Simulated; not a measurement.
# SiNH₅ (singlet): RPA-PBE over a scan of the distance N1–H4 along a hydrogen transfer, cc-pVDZ

Aim: run SiNH₅ (singlet) with these functionals over a scan of the distance N1–H4 along a hydrogen transfer, and hold them against the top wave-function level at the same points.

Method: cc-pVDZ, all electrons in the functionals, frozen cores in the correlation of double hybrids and RPA; program: unnamed code, Gaussian basis.

Plan: RPA-PBE, at 0.942 Å; 1.012 Å; 1.110 Å; 1.207 Å; 1.305 Å; 1.402 Å; 1.499 Å; 1.597 Å; 1.694 Å.

10 further runs of the same task are left out: 2 for a mislabelled method, 8 that didn't finish.

### Step 1. The system

The geometry derives from fragments relaxed apart (PBE0/def2-TZVP) and kept rigid, so it is no stationary point. A hydrogen atom is moved between rigid fragments.

7 atoms, charge 0, spin multiplicity 1.

Atoms are counted from 1 here; the program's logs count them from 0.

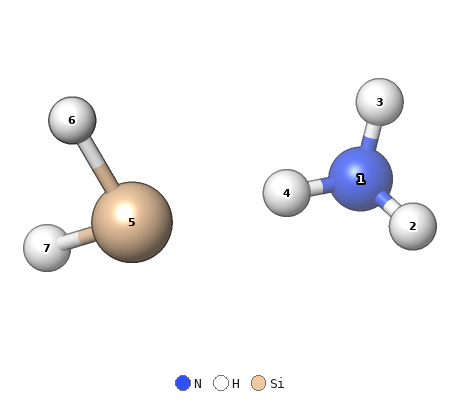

The structure; nitrogen blue, hydrogen white, silicon light orange; atoms are numbered from 1 in the order of the file.

No dispersion term is added.

The geometry shown and the zero of energy belong to the point 1.012 Å. The yardstick, UCCSD(T), and other wave-function levels (R restricted, U unrestricted, valence and pair active spaces) come from earlier runs.

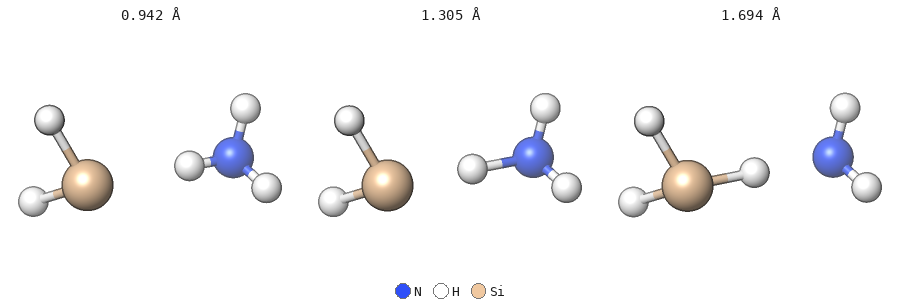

Three points of the scan; sticks are drawn by distance.

### Step 2. RPA-PBE, 0.942 Å

in.yaml reads:

```yaml
crystal:
  periodic: [false, false, false]
  atoms:
    - {symbol: N, position_ang: [-2.035182, 0.025300, -0.018825]}
    - {symbol: H, position_ang: [-2.332462, 0.993134, -0.018825]}
    - {symbol: H, position_ang: [-2.332461, -0.376999, 0.861435]}
    - {symbol: H, position_ang: [-1.093182, 0.025300, -0.018825]}
    - {symbol: Si, position_ang: [1.098818, 0.025300, -0.018825]}
    - {symbol: H, position_ang: [1.710998, -0.848984, 1.071187]}
    - {symbol: H, position_ang: [1.710998, -0.848984, -1.108837]}
basis:
  gaussian: {orbitals: cc-pVDZ}
magnetization: {spin_polarized: true, initial_magnetization: 0}
hamiltonian: {xc: {name: PBE}}
correlation: {method: rpa, electrons: outside_noble_gas}
```

Run with:

```console
$ dft run in.yaml --threads 1 --pin off --events-out ev --progress --plain --max-ram 2393MiB
```

The program printed:

```text
Functional definition: PBE
  name "PBE"
  cite "Perdew, Burke & Ernzerhof, Phys. Rev. Lett. 77, 3865 (1996) doi:10.1103/PhysRevLett.77.3865"
  parent pbe
  parameter kappa = 0.804
  parameter beta = 0.06672455060314922
  exchange = pbe_x(kappa = kappa, mu = beta*pi^2/3)
  correlation = pbe_c(beta = beta)
534 factors; integrals over basis functions are off by at most 1.3e-3 eV
mean field evaluation 1: about -9432.5623 eV, gradient 4.2e1 eV
mean field evaluation 2: about -9432.5580 eV, gradient 4.2e1 eV
mean field evaluation 4: about -9437.2848 eV, gradient 1.9e1 eV
mean field evaluation 8: about -9440.0354 eV, gradient 1.0e-1 eV
mean field evaluation 16: about -9440.0344 eV, gradient 7.5e-6 eV
mean field evaluation 32: about -9440.0266 eV, gradient 2.3e-1 eV
mean field -9440.03442875 eV, -346.9148665714 hartree, gradient 7.5e-6 eV, S^2 0.000000; 4 other end points of the search recorded, 0 dependent functions left out
6 core orbitals not correlated: weight in the atoms' cores, before any rotation towards them, 1.000 or more for the frozen orbitals, at most 0.000 for the correlated occupied ones
reference -9419.94442510 eV, -346.1765725548 hartree; 7, 7 occupied and 44, 44 virtual orbitals, 534 factors
Total energy: -9433.73348944 eV, -346.6833113225 hartree
```

It took 6.5 s on 1 thread of Intel Xeon Platinum 8488C, shared host.

From the report: ⟨S²⟩ of the determinant 0.000 (pure singlet: 0.00).

### Step 3. RPA-PBE, 1.012 Å

in.yaml reads:

```yaml
crystal:
  periodic: [false, false, false]
  atoms:
    - {symbol: N, position_ang: [-2.036689, 0.025300, -0.018825]}
    - {symbol: H, position_ang: [-2.333969, 0.993134, -0.018825]}
    - {symbol: H, position_ang: [-2.333968, -0.376999, 0.861435]}
    - {symbol: H, position_ang: [-1.024229, 0.025300, -0.018825]}
    - {symbol: Si, position_ang: [1.097311, 0.025300, -0.018825]}
    - {symbol: H, position_ang: [1.709491, -0.848984, 1.071187]}
    - {symbol: H, position_ang: [1.709491, -0.848984, -1.108837]}
basis:
  gaussian: {orbitals: cc-pVDZ}
magnetization: {spin_polarized: true, initial_magnetization: 0}
hamiltonian: {xc: {name: PBE}}
correlation: {method: rpa, electrons: outside_noble_gas}
```

The command is unchanged.

The program printed:

```text
Functional definition: PBE
  name "PBE"
  cite "Perdew, Burke & Ernzerhof, Phys. Rev. Lett. 77, 3865 (1996) doi:10.1103/PhysRevLett.77.3865"
  parent pbe
  parameter kappa = 0.804
  parameter beta = 0.06672455060314922
  exchange = pbe_x(kappa = kappa, mu = beta*pi^2/3)
  correlation = pbe_c(beta = beta)
534 factors; integrals over basis functions are off by at most 1.3e-3 eV
mean field evaluation 1: about -9432.8664 eV, gradient 4.2e1 eV
mean field evaluation 2: about -9432.8618 eV, gradient 4.2e1 eV
mean field evaluation 4: about -9437.5319 eV, gradient 1.8e1 eV
mean field evaluation 8: about -9440.2318 eV, gradient 1.1e-1 eV
mean field evaluation 16: about -9440.2309 eV, gradient 2.4e-5 eV
mean field evaluation 32: about -9438.6908 eV, gradient 5.0e0 eV
mean field evaluation 64: about -9430.3127 eV, gradient 2.2e1 eV
mean field -9440.23087789 eV, -346.9220859442 hartree, gradient 5.4e-6 eV, S^2 0.000000; 5 other end points of the search recorded, 0 dependent functions left out
6 core orbitals not correlated: weight in the atoms' cores, before any rotation towards them, 1.000 or more for the frozen orbitals, at most 0.000 for the correlated occupied ones
reference -9419.97197000 eV, -346.1775848110 hartree; 7, 7 occupied and 44, 44 virtual orbitals, 534 factors
Total energy: -9433.89022871 eV, -346.6890713844 hartree
```

Wall time 6.5 s (1 thread of Intel Xeon Platinum 8488C, shared host).

From the report: ⟨S²⟩ of the determinant 0.000 (pure singlet: 0.00).

### Step 4. RPA-PBE, 1.110 Å

in.yaml reads:

```yaml
crystal:
  periodic: [false, false, false]
  atoms:
    - {symbol: N, position_ang: [-2.038775, 0.025300, -0.018825]}
    - {symbol: H, position_ang: [-2.336055, 0.993134, -0.018825]}
    - {symbol: H, position_ang: [-2.336054, -0.376999, 0.861435]}
    - {symbol: H, position_ang: [-0.928775, 0.025300, -0.018825]}
    - {symbol: Si, position_ang: [1.095225, 0.025300, -0.018825]}
    - {symbol: H, position_ang: [1.707405, -0.848984, 1.071187]}
    - {symbol: H, position_ang: [1.707405, -0.848984, -1.108837]}
basis:
  gaussian: {orbitals: cc-pVDZ}
magnetization: {spin_polarized: true, initial_magnetization: 0}
hamiltonian: {xc: {name: PBE}}
correlation: {method: rpa, electrons: outside_noble_gas}
```

Launched as before.

The program printed:

```text
Functional definition: PBE
  name "PBE"
  cite "Perdew, Burke & Ernzerhof, Phys. Rev. Lett. 77, 3865 (1996) doi:10.1103/PhysRevLett.77.3865"
  parent pbe
  parameter kappa = 0.804
  parameter beta = 0.06672455060314922
  exchange = pbe_x(kappa = kappa, mu = beta*pi^2/3)
  correlation = pbe_c(beta = beta)
536 factors; integrals over basis functions are off by at most 1.3e-3 eV
mean field evaluation 1: about -9432.5732 eV, gradient 4.2e1 eV
mean field evaluation 2: about -9432.5676 eV, gradient 4.2e1 eV
mean field evaluation 4: about -9437.4933 eV, gradient 1.8e1 eV
mean field evaluation 8: about -9440.1668 eV, gradient 9.6e-2 eV
mean field evaluation 16: about -9440.1660 eV, gradient 1.5e-5 eV
mean field evaluation 32: about -9436.0963 eV, gradient 5.1e0 eV
mean field evaluation 64: about -9380.9088 eV, gradient 4.4e1 eV
mean field -9440.16603217 eV, -346.9197029078 hartree, gradient 4.5e-6 eV, S^2 0.000000; 5 other end points of the search recorded, 0 dependent functions left out
6 core orbitals not correlated: weight in the atoms' cores, before any rotation towards them, 1.000 or more for the frozen orbitals, at most 0.000 for the correlated occupied ones
reference -9419.63552728 eV, -346.1652207693 hartree; 7, 7 occupied and 44, 44 virtual orbitals, 536 factors
Total energy: -9433.75684585 eV, -346.6841696547 hartree
```

It took 7.5 s on 1 thread of Intel Xeon Platinum 8488C, shared host.

From the report: ⟨S²⟩ of the determinant 0.000 (pure singlet: 0.00).

From 1.012 Å: +3.1 kcal/mol.

### Step 5. RPA-PBE, 1.207 Å

in.yaml reads:

```yaml
crystal:
  periodic: [false, false, false]
  atoms:
    - {symbol: N, position_ang: [-2.040849, 0.025300, -0.018825]}
    - {symbol: H, position_ang: [-2.338129, 0.993134, -0.018825]}
    - {symbol: H, position_ang: [-2.338129, -0.376999, 0.861435]}
    - {symbol: H, position_ang: [-0.833849, 0.025300, -0.018825]}
    - {symbol: Si, position_ang: [1.093151, 0.025300, -0.018825]}
    - {symbol: H, position_ang: [1.705331, -0.848984, 1.071187]}
    - {symbol: H, position_ang: [1.705331, -0.848984, -1.108837]}
basis:
  gaussian: {orbitals: cc-pVDZ}
magnetization: {spin_polarized: true, initial_magnetization: 0}
hamiltonian: {xc: {name: PBE}}
correlation: {method: rpa, electrons: outside_noble_gas}
```

The command is unchanged.

The program printed:

```text
Functional definition: PBE
  name "PBE"
  cite "Perdew, Burke & Ernzerhof, Phys. Rev. Lett. 77, 3865 (1996) doi:10.1103/PhysRevLett.77.3865"
  parent pbe
  parameter kappa = 0.804
  parameter beta = 0.06672455060314922
  exchange = pbe_x(kappa = kappa, mu = beta*pi^2/3)
  correlation = pbe_c(beta = beta)
537 factors; integrals over basis functions are off by at most 1.3e-3 eV
mean field evaluation 1: about -9431.6019 eV, gradient 4.3e1 eV
mean field evaluation 2: about -9431.5966 eV, gradient 4.3e1 eV
mean field evaluation 4: about -9437.3006 eV, gradient 1.7e1 eV
mean field evaluation 8: about -9439.9082 eV, gradient 2.7e-1 eV
mean field evaluation 16: about -9439.9078 eV, gradient 1.0e-4 eV
mean field evaluation 32: about -9439.9032 eV, gradient 1.5e-1 eV
mean field evaluation 64: about -9335.1362 eV, gradient 6.7e1 eV
mean field -9439.90778984 eV, -346.9102126773 hartree, gradient 1.2e-6 eV, S^2 0.000000; 6 other end points of the search recorded, 0 dependent functions left out
6 core orbitals not correlated: weight in the atoms' cores, before any rotation towards them, 1.000 or more for the frozen orbitals, at most 0.000 for the correlated occupied ones
reference -9419.07067663 eV, -346.1444628906 hartree; 7, 7 occupied and 44, 44 virtual orbitals, 537 factors
Total energy: -9433.42885613 eV, -346.6721162550 hartree
```

It took 8 s on 1 thread of Intel Xeon Platinum 8488C, shared host.

From the report: ⟨S²⟩ of the determinant 0.000 (pure singlet: 0.00).

From 1.012 Å: +10.6 kcal/mol.

### Step 6. RPA-PBE, 1.305 Å

in.yaml reads:

```yaml
crystal:
  periodic: [false, false, false]
  atoms:
    - {symbol: N, position_ang: [-2.042945, 0.025300, -0.018825]}
    - {symbol: H, position_ang: [-2.340225, 0.993134, -0.018825]}
    - {symbol: H, position_ang: [-2.340224, -0.376999, 0.861435]}
    - {symbol: H, position_ang: [-0.737945, 0.025300, -0.018825]}
    - {symbol: Si, position_ang: [1.091055, 0.025300, -0.018825]}
    - {symbol: H, position_ang: [1.703235, -0.848984, 1.071187]}
    - {symbol: H, position_ang: [1.703235, -0.848984, -1.108837]}
basis:
  gaussian: {orbitals: cc-pVDZ}
magnetization: {spin_polarized: true, initial_magnetization: 0}
hamiltonian: {xc: {name: PBE}}
correlation: {method: rpa, electrons: outside_noble_gas}
```

Launched as before.

The program printed:

```text
Functional definition: PBE
  name "PBE"
  cite "Perdew, Burke & Ernzerhof, Phys. Rev. Lett. 77, 3865 (1996) doi:10.1103/PhysRevLett.77.3865"
  parent pbe
  parameter kappa = 0.804
  parameter beta = 0.06672455060314922
  exchange = pbe_x(kappa = kappa, mu = beta*pi^2/3)
  correlation = pbe_c(beta = beta)
537 factors; integrals over basis functions are off by at most 1.3e-3 eV
mean field evaluation 1: about -9430.0437 eV, gradient 4.5e1 eV
mean field evaluation 2: about -9430.0372 eV, gradient 4.5e1 eV
mean field evaluation 4: about -9437.1250 eV, gradient 1.6e1 eV
mean field evaluation 8: about -9439.5739 eV, gradient 8.4e-1 eV
mean field evaluation 16: about -9439.5802 eV, gradient 1.0e-4 eV
mean field evaluation 32: about -9439.2196 eV, gradient 3.1e0 eV
mean field evaluation 64: about -9337.1526 eV, gradient 6.2e1 eV
mean field -9439.58020101 eV, -346.8981740097 hartree, gradient 2.7e-6 eV, S^2 0.000000; 4 other end points of the search recorded, 0 dependent functions left out
6 core orbitals not correlated: weight in the atoms' cores, before any rotation towards them, 1.000 or more for the frozen orbitals, at most 0.000 for the correlated occupied ones
reference -9418.41205934 eV, -346.1202591519 hartree; 7, 7 occupied and 44, 44 virtual orbitals, 537 factors
Total energy: -9433.04845493 eV, -346.6581367686 hartree
```

Run time: 10 s. Hardware: 1 thread of Intel Xeon Platinum 8488C, shared host.

From the report: ⟨S²⟩ of the determinant 0.000 (pure singlet: 0.00).

From 1.012 Å: +19.4 kcal/mol.

[end of part 1 of 2]
